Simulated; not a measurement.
# Run report: CH4ClSi (charge +1), single-point calculation

System: CH4ClSi, charge +1.
Method: RKS B3LYP-D4/def2-TZVPP.

The geometry comes from this level: PBE0-D4/def2-TZVP.

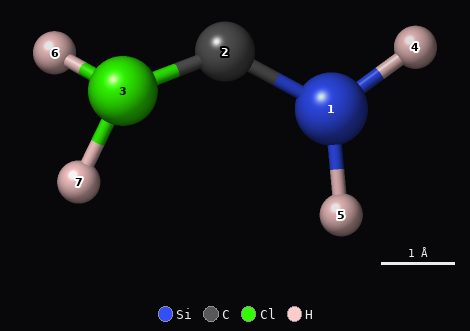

The structure (ball-and-stick view, seen on its broad side; atoms are numbered from 1 in the order of the input). Bond lengths as drawn: Cl–H 1.34 to 1.43 Å, C–Cl 1.60 Å, C–Si 1.71 Å and H–Si 1.47 to 1.48 Å.

### Results in brief

- outcome: converged
- total energy: −21489.0738 eV
- mean-field energy: −21488.8783 eV
- dispersion energy: −0.1955 eV
- SCF solution under orbital rotations: stable
- hardware: 2 threads of Arm Neoverse V1, 95 GiB of memory available, shared host
- wall time: 2.5 s (CPU time 4.8 s)
- peak memory: 0.33 GiB

### The input
```yaml
crystal:
  periodic: [false, false, false]
  atoms:
    - {symbol: Si, position_ang: [-1.089601, -0.241232, -0.959095]}
    - {symbol: C, position_ang: [-0.273628, -0.479318, 0.521261]}
    - {symbol: Cl, position_ang: [0.821915, 0.403127, 1.285630]}
    - {symbol: H, position_ang: [-2.200628, -1.155603, -1.248023]}
    - {symbol: H, position_ang: [-0.738730, 0.834369, -1.907217]}
    - {symbol: H, position_ang: [1.806961, -0.412922, 1.680037]}
    - {symbol: H, position_ang: [1.835422, 1.245848, 0.743503]}
basis:
  gaussian: {orbitals: def2-TZVPP}
total_charge: 1
hamiltonian: {xc: {name: B3LYP}, dispersion: d4}
```

Launched with:
```bash
dft run in.yaml --threads 2 --pin off --events-out ev --progress --plain --max-ram 4352MiB
```

### What the program printed
```
Functional definition: B3LYP
  name "B3LYP"
  cite "Stephens, Devlin, Chabalowski & Frisch, J. Phys. Chem. 98, 11623 (1994) doi:10.1021/j100096a001"
  cite "Becke, Phys. Rev. A 38, 3098 (1988) doi:10.1103/PhysRevA.38.3098"
  cite "Lee, Yang & Parr, Phys. Rev. B 37, 785 (1988) doi:10.1103/PhysRevB.37.785"
  cite "Vosko, Wilk & Nusair, Can. J. Phys. 58, 1200 (1980) doi:10.1139/p80-159"
  parameter a0 = 0.2
  parameter ax = 0.72
  parameter ac = 0.81
  exchange = (1 - a0 - ax)*slater_x + ax*b88_x + a0*exact_x
  correlation = (1 - ac)*vwn_rpa_c + ac*lyp_c
1020 factors; their error is unknown
mean field evaluation 1: about -21471.6475 eV, gradient 8.3e1 eV
mean field evaluation 2: about -21389.9637 eV, gradient 1.5e2 eV
mean field evaluation 4: about -21487.0783 eV, gradient 2.4e1 eV
mean field evaluation 8: about -21488.8434 eV, gradient 1.1e-1 eV
mean field evaluation 16: about -21488.8781 eV, gradient 8.8e-5 eV
mean field -21488.87806667 eV, -789.7017032653 hartree, gradient 8.9e-5 eV, S^2 0.000000; 0 other end points of the search recorded, 0 dependent functions left out
reference -21488.87832910 eV, -789.7017129096 hartree; 20, 20 occupied and 151, 151 virtual orbitals, 1020 factors
Total energy: -21489.07378569 eV, -789.7088958066 hartree
```
